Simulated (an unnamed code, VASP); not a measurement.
## ZnIn26P27 in two plane-wave programs

One calculation is typed for both programs; each brings its own data sets and cutoff. How far apart do they land? The structure shown is the end of the VASP relaxation below.

Calculated with the unnamed code; plane waves, with VASP 6.6.1 beside it; single point at PBEsol.

## Step 1: Set-up

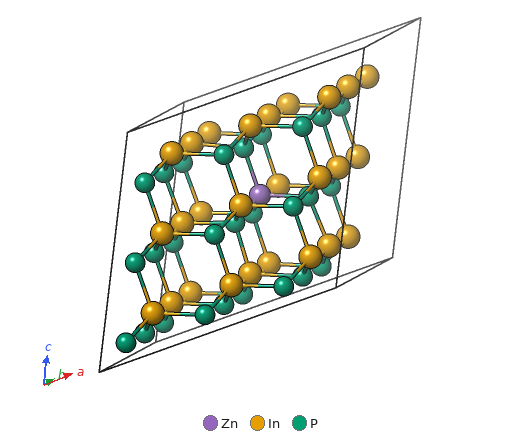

The cell as given, slightly off an axis (zinc purple, indium orange, phosphorus teal).

The cell holds 54 atoms: 1 Zn, 26 In and 27 P. Its edges and angles: a = 12.581 Å, b = 12.581 Å, c = 12.581 Å, α = 60.0°, β = 60.0°, γ = 60.0°. It derives from InP. Nearest the centre at fractional (0.000, 0.000, 0.000): Zn1 at 0.01 Å, P54 at 2.40 Å, P36 at 2.40 Å, P52 at 2.40 Å, P48 at 2.41 Å, In10 at 4.14 Å, In3 at 4.14 Å, In20 at 4.14 Å. The cell carries charge −1.

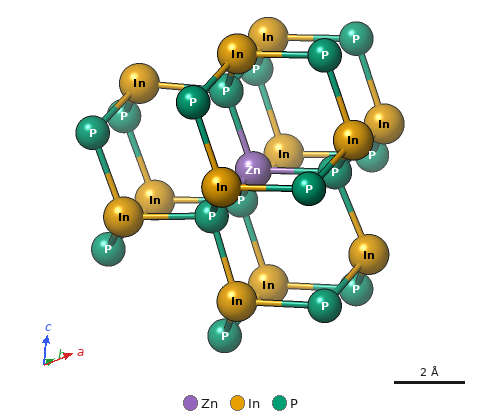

The atoms within 5 Å of the centre.

## Step 2: VASP: relaxation, PBEsol

This run makes the geometry at which the two programs are then compared.

Lines of VASP's logs that name or quote its potential files are left out.

File INCAR:

```
SYSTEM = ZnIn26P27
PREC = Normal
ENCUT = 300
EDIFF = 1E-05
NELM = 120
ISMEAR = 0
SIGMA = 0.05
LREAL = Auto
ALGO = Fast
GGA = PS
NELECT = 226
NBANDS = 152
LORBIT = 11
LWAVE = True
LCHARG = .FALSE.
KPAR = 4
NCORE = 2
IBRION = 2
NSW = 50
ISIF = 2
EDIFFG = -0.03
POTIM = 0.4
MAXMIX = 40
ISYM = 0
```

File POSCAR:

```
ZnIn26P27
1.0
    0.0000000000      8.8963207311      8.8963207311
    8.8963207311      0.0000000000      8.8963207311
    8.8963207311      8.8963207311      0.0000000000
Zn In P
1 26 27
Direct
    0.0013597800      0.9997545100      0.0014108600
    0.0000000000      0.0000000000      0.3333333300
    0.0000000000      0.0000000000      0.6666666700
    0.0000000000      0.3333333300      0.0000000000
    0.0000000000      0.3333333300      0.3333333300
    0.0000000000      0.3333333300      0.6666666700
    0.0000000000      0.6666666700      0.0000000000
    0.0000000000      0.6666666700      0.3333333300
    0.0000000000      0.6666666700      0.6666666700
    0.3333333300      0.0000000000      0.0000000000
    0.3333333300      0.0000000000      0.3333333300
    0.3333333300      0.0000000000      0.6666666700
    0.3333333300      0.3333333300      0.0000000000
    0.3333333300      0.3333333300      0.3333333300
    0.3333333300      0.3333333300      0.6666666700
    0.3333333300      0.6666666700      0.0000000000
    0.3333333300      0.6666666700      0.3333333300
    0.3333333300      0.6666666700      0.6666666700
    0.6666666700      0.0000000000      0.0000000000
    0.6666666700      0.0000000000      0.3333333300
    0.6666666700      0.0000000000      0.6666666700
    0.6666666700      0.3333333300      0.0000000000
    0.6666666700      0.3333333300      0.3333333300
    0.6666666700      0.3333333300      0.6666666700
    0.6666666700      0.6666666700      0.0000000000
    0.6666666700      0.6666666700      0.3333333300
    0.6666666700      0.6666666700      0.6666666700
    0.2500000000      0.2500000000      0.2500000000
    0.2500000000      0.2500000000      0.5833333300
    0.2500000000      0.2500000000      0.9166666700
    0.2500000000      0.5833333300      0.2500000000
    0.2500000000      0.5833333300      0.5833333300
    0.2500000000      0.5833333300      0.9166666700
    0.2500000000      0.9166666700      0.2500000000
    0.2500000000      0.9166666700      0.5833333300
    0.2453245200      0.9162355900      0.9183890500
    0.5833333300      0.2500000000      0.2500000000
    0.5833333300      0.2500000000      0.5833333300
    0.5833333300      0.2500000000      0.9166666700
    0.5833333300      0.5833333300      0.2500000000
    0.5833333300      0.5833333300      0.5833333300
    0.5833333300      0.5833333300      0.9166666700
    0.5833333300      0.9166666700      0.2500000000
    0.5833333300      0.9166666700      0.5833333300
    0.5833333300      0.9166666700      0.9166666700
    0.9166666700      0.2500000000      0.2500000000
    0.9166666700      0.2500000000      0.5833333300
    0.9140295400      0.2524553600      0.9191244500
    0.9166666700      0.5833333300      0.2500000000
    0.9166666700      0.5833333300      0.5833333300
    0.9166666700      0.5833333300      0.9166666700
    0.9202702300      0.9185506500      0.2450794500
    0.9166666700      0.9166666700      0.5833333300
    0.9177870200      0.9147482400      0.9185798100
```

File KPOINTS:

```
Automatic mesh
0
Gamma
2 2 2
0 0 0
```

Potentials, in the order of the species: Zn, In and P (PBE family, release 64).

Started as:

```
mpirun -np 8 vasp_std
```

Numbers of over 12 decimals in the logs are rounded to 6 here.

The log of the run:

```text
[banner, memory and clock lines left out]
running    8 mpi-ranks, on    1 nodes
[...]
|                                                                             |
|               ----> ADVICE to this user running VASP <----                  |
|                                                                             |
|     You enforced a specific xc type in the INCAR file but a different       |
|     [... a line on the potential file left out ...]
|     I HOPE YOU KNOW WHAT YOU ARE DOING!                                     |
|                                                                             |

 LDA part: xc-table for (Slater+PW92), standard interpolation
 POSCAR, INCAR and KPOINTS ok, starting setup
[...]
entering main loop
       N       E                     dE             d eps       ncg     rms          rms(c)
DAV:   1     0.727022180222E+03    0.72702E+03   -0.58949E+04  2432   0.774E+02
DAV:   2    -0.168029906419E+03   -0.89505E+03   -0.85515E+03  2904   0.163E+02
[...]
RMM:   8    -0.238433170219E+03    0.28026E+00   -0.16701E+00  2432   0.302E+00    0.298E+00
RMM:   9    -0.238404082410E+03    0.29088E-01   -0.75548E-01  2432   0.169E+00    0.751E-01
[...]
RMM:  14    -0.238394112261E+03   -0.39910E-04   -0.12629E-03  2440   0.646E-02    0.418E-02
RMM:  15    -0.238394100617E+03    0.11644E-04   -0.22012E-04  2442   0.355E-02    0.273E-02
RMM:  16    -0.238394106554E+03   -0.59369E-05   -0.75055E-05  2140   0.166E-02
   1 F= -.23839411E+03 E0= -.23839411E+03  d E =-.238394E+03
[... from here on, the cycles between the ionic steps are left out ...]
   2 F= -.23856332E+03 E0= -.23856332E+03  d E =-.169218E+00
   3 F= -.23873328E+03 E0= -.23873328E+03  d E =-.339178E+00
   4 F= -.23873479E+03 E0= -.23873479E+03  d E =-.340684E+00
   5 F= -.23880718E+03 E0= -.23880718E+03  d E =-.723939E-01
   6 F= -.23881456E+03 E0= -.23881456E+03  d E =-.797719E-01
   7 F= -.23881978E+03 E0= -.23881978E+03  d E =-.522198E-02
   8 F= -.23882018E+03 E0= -.23882018E+03  d E =-.561368E-02
   9 F= -.23882090E+03 E0= -.23882090E+03  d E =-.727063E-03
 trial-energy change:   -0.000727  1 .order   -0.000714   -0.001056   -0.000372
 step:   2.6436(harm=  2.6436)  dis= 0.00493  next Energy=  -238.820992 (dE=-0.815E-03)
 reached required accuracy - stopping structural energy minimisation
 writing wavefunctions
```

OUTCAR, selected parts (step 2):

```text
  Total        2.0975318      2.0925066      2.0946147      0.0014999      0.0013727     -0.0094818
  in kB        2.3864803      2.3807628      2.3831613      0.0017066      0.0015618     -0.0107880
  external PRESSURE =       2.3834681 kB  Pullay stress =       0.0000000 kB

 POSITION                                       TOTAL-FORCE (eV/Angst)
 -----------------------------------------------------------------------------------
      8.90262     17.79013      8.90160        -0.007511     -0.001773     -0.007039
     11.82570     11.82703     17.76286        -0.000146     -0.003843      0.002877
     14.86662     14.86729     17.75741        -0.000202      0.000618      0.007281
     11.82775     17.76188     11.82663        -0.000912      0.002551     -0.004697
      5.93675     11.86163     11.85824         0.003226     -0.002700     -0.001583
      8.93225     14.86482     11.82385        -0.004981     -0.000739      0.000148
     14.86541     17.76240     14.86470        -0.000065      0.002991      0.000608
      8.92898     11.82355     14.86731        -0.001124     -0.001556      0.002272
     11.86771     14.82035     14.82153         0.006008     -0.004598     -0.004462
     17.75799     11.82225     11.82159         0.006701      0.000797      0.000721
     11.85848      5.93517     11.85976        -0.004047      0.005310     -0.002210
     14.86359      8.92873     11.82411         0.003308     -0.003122     -0.001911
     11.85636     11.85944      5.93282        -0.005985     -0.001625      0.004207
      5.93530      5.93529      5.93152         0.001014      0.002023      0.002874
[...]
-----------------------------------------------------------------------------------
    total drift:                               -0.019762      0.009443     -0.019437

  FREE ENERGIE OF THE ION-ELECTRON SYSTEM (eV)
  ---------------------------------------------------
  free  energy   TOTEN  =      -238.8209036367 eV

  energy  without entropy=     -238.8209036367  energy(sigma->0) =     -238.82090364

 reached required accuracy - stopping structural energy minimisation

[... 2 further parts left out ...]
```

(Continued in part 2 of 2.)

[Lines on the potential files, build, host, timing and source positions are cut from VASP's logs without a mark.]

[Logs are printed without paths, hosts, clocks, repeated set-up lines and the standing remarks that a program may print on its own settings, such as how far it seeks lower states.]

[Hosts, paths, dates, database ids (printed as entryN), source tags and the programs' standing remarks are cut or masked in the printed files.]
